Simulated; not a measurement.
**AlMgH3 (singlet): correlated methods under varied settings at distance Mg2–H5 = 1.868 Å**

What do other methods and options give for AlMgH3 (singlet) at this geometry, and how long do they take?

The runs use an electronic-structure code, Gaussian basis; the settings change from run to run.

28 further runs of the same task are left out: 1 for a known fault of the program, 17 that didn't finish, 10 set aside as unsound or not needed. Runs told in other sessions of the task aren't counted.

**1. The geometry**

The geometry derives from a PBE0/def2-TZVP stationary point (not a proven minimum). One bond is set to the value named and the two fragments are kept rigid.

5 atoms, charge 0, spin multiplicity 1.

Atoms are counted from 1 here; the program's logs count them from 0.

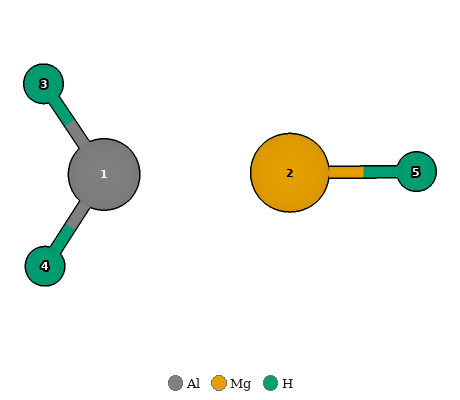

The structure; aluminium grey, magnesium amber, hydrogen teal; atoms are numbered from 1 in the order of the file.

**2. BCCD/STO-3G**

The input, in.yaml:

```yaml
crystal:
  periodic: [false, false, false]
  atoms:
    - {symbol: Al, position_ang: [0.000000, 0.000000, 1.279407]}
    - {symbol: Mg, position_ang: [0.000000, 0.000000, -1.461555]}
    - {symbol: H, position_ang: [0.000000, 1.336907, 2.162196]}
    - {symbol: H, position_ang: [0.000000, -1.336907, 2.162196]}
    - {symbol: H, position_ang: [0.000000, 0.000000, -3.329555]}
basis:
  gaussian: {orbitals: STO-3G, point_charges: [{charge: 1.00, position_ang: [3.100, 0.338, 0.088]}]}
magnetization: {spin_polarized: true, initial_magnetization: 0}
hamiltonian: {xc: {name: B3LYP}}
correlation: {method: bccd, electrons: all}
```

Run with:

```sh
dft run in.yaml --threads 1 --pin off --events-out ev --progress --plain --max-ram 2393MiB
```

Output:

```text
Functional definition: B3LYP
  name "B3LYP"
  cite "Stephens, Devlin, Chabalowski & Frisch, J. Phys. Chem. 98, 11623 (1994) doi:10.1021/j100096a001"
  cite "Becke, Phys. Rev. A 38, 3098 (1988) doi:10.1103/PhysRevA.38.3098"
  cite "Lee, Yang & Parr, Phys. Rev. B 37, 785 (1988) doi:10.1103/PhysRevB.37.785"
  cite "Vosko, Wilk & Nusair, Can. J. Phys. 58, 1200 (1980) doi:10.1139/p80-159"
  parameter a0 = 0.2
  parameter ax = 0.72
  parameter ac = 0.81
  exchange = (1 - a0 - ax)*slater_x + ax*b88_x + a0*exact_x
  correlation = (1 - ac)*vwn_rpa_c + ac*lyp_c
212 factors; integrals over basis functions are off by at most 1.8e-4 eV
mean field evaluation 1: about -11936.4426 eV, gradient 1.6e1 eV
mean field evaluation 2: about -11936.4688 eV, gradient 1.6e1 eV
mean field evaluation 4: about -11938.8239 eV, gradient 1.3e0 eV
mean field evaluation 8: about -11938.8515 eV, gradient 1.0e-2 eV
mean field evaluation 16: about -11938.8515 eV, gradient 1.6e-6 eV
mean field -11938.85154534 eV, -438.7447018469 hartree, gradient 1.6e-6 eV, S^2 0.000000; 0 other end points of the search recorded, 0 dependent functions left out
reference -11910.36881244 eV, -437.6979807191 hartree; 14, 14 occupied and 7, 7 virtual orbitals, 212 factors
second order -2.41780907 eV of doubles, -0.27489431 eV of singles
cycle   1  -2.96813106 eV  change   -2.8e-1 eV  update   6.5e-2
cycle   2  -3.21370974 eV  change   -2.5e-1 eV  update   2.6e-2
cycle   3  -3.23367481 eV  change   -2.0e-2 eV  update   5.9e-3
cycle   4  -3.23498978 eV  change   -1.3e-3 eV  update   2.2e-3
cycle   5  -3.23596072 eV  change   -9.7e-4 eV  update   1.1e-3
cycle   6  -3.23603071 eV  change   -7.0e-5 eV  update   3.5e-4
cycle   7  -3.23600806 eV  change    2.3e-5 eV  update   8.1e-5
cycle   8  -3.23603402 eV  change   -2.6e-5 eV  update   2.9e-5
Total energy: -11913.60484646 eV, -437.8169027760 hartree
```

Run time: 0.78 s. Hardware: 1 thread of INTEL XEON PLATINUM 8581C at 2.30GHz, shared host.

From the report: ⟨S²⟩ of the determinant 0.000 (pure singlet: 0.00); correlation -3.2360 eV; largest double amplitude 0.12.

**3. CCSDT on UHF/6-31G**

Edit in.yaml of step 2 so:

```diff
@@ -9,5 +9,6 @@
 basis:
-  gaussian: {orbitals: STO-3G, point_charges: [{charge: 1.00, position_ang: [3.100, 0.338, 0.088]}]}
+  gaussian: {orbitals: 6-31G}
 magnetization: {spin_polarized: true, initial_magnetization: 0}
-hamiltonian: {xc: {name: B3LYP}}
-correlation: {method: bccd, electrons: all}
+correlation: {method: ccsdt, electrons: valence}
+accuracy: high
+scf: {lower_state_search: off}
```

Launched as before.

Output, cut to the lines that bear on the results:

```text
Functional definition: HF
  name "HF"
  cite "Fock, Z. Phys. 61, 126 (1930) doi:10.1007/BF01340294"
  parent pbe
[...]
712 factors; integrals over basis functions are off by at most 3.8e-9 eV
[...]
mean field -12059.35878329 eV, -443.1732611590 hartree, gradient 2.3e-8 eV, S^2 0.000000; 0 other end points of the search recorded, 0 dependent functions left out
6 core orbitals not correlated, not the lowest: weight in the atoms' cores, before any rotation towards them, 1.000 or more for the frozen orbitals, at most 0.000 for the correlated occupied ones
reference -12059.35878329 eV, -443.1732611590 hartree; 8, 8 occupied and 18, 18 virtual orbitals, 712 factors
second order -1.61637573 eV of doubles, -0.00000000 eV of singles
cycle   1  -2.03625144 eV  change   -4.2e-1 eV  update   6.8e-2
[...]
cycle  24  -2.33899770 eV  change  -2.0e-10 eV  update  5.5e-10
Total energy: -12061.69778099 eV, -443.2592177391 hartree
Checks for a lower state left out: stability, starts, cluster_reference, orbital_swaps, neighbouring_geometries, increment
```

It took 5.5 s on 1 thread of INTEL XEON PLATINUM 8581C at 2.30GHz, shared host.

From the report: ⟨S²⟩ of the determinant 0.000 (pure singlet: 0.00); correlation -2.3390 eV; T1 0.012; largest double amplitude 0.07.

**4. NEVPT4(SD)(2,4)/6-31G**

Edit in.yaml of step 3 so:

```diff
@@ -10,5 +10,2 @@
   gaussian: {orbitals: 6-31G}
-magnetization: {spin_polarized: true, initial_magnetization: 0}
-correlation: {method: ccsdt, electrons: valence}
-accuracy: high
-scf: {lower_state_search: off}
+correlation: {method: fic_nevpt4_sd, electrons: valence, active_space: {window: {electrons: 2, orbitals: 4}, states: [{multiplicity: 1, weights: [1, 1]}]}}
```

Launched as before.

Output:

```text
Functional definition: HF
  name "HF"
  cite "Fock, Z. Phys. 61, 126 (1930) doi:10.1007/BF01340294"
  parent pbe
  exchange = exact_x
  correlation = 0
659 factors; integrals over basis functions are off by at most 1.4e-7 eV
mean field evaluation 1: about -12058.5337 eV, gradient 9.4e0 eV
mean field evaluation 2: about -12058.5627 eV, gradient 9.5e0 eV
mean field evaluation 4: about -12059.3565 eV, gradient 4.9e-1 eV
mean field evaluation 8: about -12059.3588 eV, gradient 2.4e-4 eV
mean field -12059.35878327 eV, -443.1732611583 hartree, gradient 1.7e-6 eV, S^2 0.000000; 0 other end points of the search recorded, 0 dependent functions left out
reference -12059.35878327 eV, -443.1732611583 hartree; 14, 14 occupied and 18, 18 virtual orbitals, 659 factors
state -12059.51310544 eV, -443.1789323934 hartree
state -12056.18330007 eV, -443.0565643030 hartree
state -12059.51310544 eV, -443.1789323934 hartree; corrected -12061.56821019 eV, -443.2544560997 hartree
state -12056.18330007 eV, -443.0565643030 hartree; corrected -12058.63451807 eV, -443.1466449031 hartree
Total energy: -12060.10136413 eV, -443.2005505014 hartree
```

It took 1.4 s on 1 thread of INTEL XEON PLATINUM 8581C at 2.30GHz, shared host.

From the report: 8 determinants; active occupations (of the averaged states) 1.48, 0.50, 0.02, 0.01.

**5. CCSDT on RHF/6-31G**

Edit in.yaml of step 4 so:

```diff
@@ -10,2 +10,5 @@
   gaussian: {orbitals: 6-31G}
-correlation: {method: fic_nevpt4_sd, electrons: valence, active_space: {window: {electrons: 2, orbitals: 4}, states: [{multiplicity: 1, weights: [1, 1]}]}}
+magnetization: {spin_polarized: false}
+correlation: {method: ccsdt, electrons: outside_noble_gas}
+accuracy: high
+output: {forces: true}
```

Same command.

Output, cut to the lines that bear on the results:

```text
Functional definition: HF
  name "HF"
  cite "Fock, Z. Phys. 61, 126 (1930) doi:10.1007/BF01340294"
  parent pbe
[...]
712 factors; integrals over basis functions are off by at most 3.8e-9 eV
[...]
mean field -12059.35878329 eV, -443.1732611590 hartree, gradient 1.3e-8 eV, S^2 0.000000; 0 other end points of the search recorded, 0 dependent functions left out
10 core orbitals not correlated: weight in the atoms' cores, before any rotation towards them, 1.000 or more for the frozen orbitals, at most 0.000 for the correlated occupied ones
reference -12059.35878329 eV, -443.1732611590 hartree; 4, 4 occupied and 18, 18 virtual orbitals, 712 factors
second order -1.53611995 eV of doubles, -0.00000000 eV of singles
cycle   1  -1.96009108 eV  change   -4.2e-1 eV  update   6.8e-2
[...]
cycle  24  -2.25930499 eV  change  -6.6e-13 eV  update  8.7e-10
[...]
Total energy: -12061.61808828 eV, -443.2562890859 hartree
Atom 0 at     0.000000     0.000000     1.279407 Å, force    -0.000000    -0.000000    -0.348393 eV/Å
Atom 1 at     0.000000     0.000000    -1.461555 Å, force     0.000000     0.000000    -0.835359 eV/Å
Atom 2 at     0.000000     1.336907     2.162196 Å, force     0.000000     0.423089     0.264623 eV/Å
Atom 3 at     0.000000    -1.336907     2.162196 Å, force     0.000000    -0.423089     0.264623 eV/Å
Atom 4 at     0.000000     0.000000    -3.329555 Å, force    -0.000000    -0.000000     0.654506 eV/Å
Dipole moment:     0.000000     0.000000     0.041153 e Å
```

Wall time 2.1 s (1 thread of INTEL XEON PLATINUM 8581C at 2.30GHz, shared host).

From the report: correlation -2.2593 eV; T1 0.016; largest double amplitude 0.07.

**6. All runs side by side**

Where basis and cores are those of an earlier FCI/6-31G run (-12061.6207 eV), and the records show the same count of frozen orbitals and kind of state, the miss against it is given; a blank cell means that this couldn't be shown.

```
                                                 level         correlated  functions  energy (eV)  from FCI (meV)    time
BCCD/STO-3G (beside a point charge, on B3LYP orbitals)                all         21  -11913.6048                  0.78 s
                                    CCSDT on UHF/6-31G            valence         32  -12061.6978                   5.5 s
        NEVPT4(SD)(2,4)/6-31G (mean of several states)            valence         32  -12060.1014                   1.4 s
                                    CCSDT on RHF/6-31G  outside noble gas         32  -12061.6181             2.6   2.1 s
```

**7. Summary of results**

| quantity | value |
| --- | --- |
| runs | 4 |
| quickest | BCCD/STO-3G (beside a point charge, on B3LYP orbitals), 0.78 s |
| slowest | CCSDT on UHF/6-31G, 5.5 s |

What this shows: Total energies in different bases, with other cores or another treatment of relativity can't be set against each other. CCSDT on UHF/6-31G took 7 times as long as BCCD/STO-3G (beside a point charge, on B3LYP orbitals); the jobs differ in more than the method.

Hardware used for the timed runs behind this: one thread of Intel Xeon Platinum 8581C. The machines were shared with other jobs. The program was a development build.
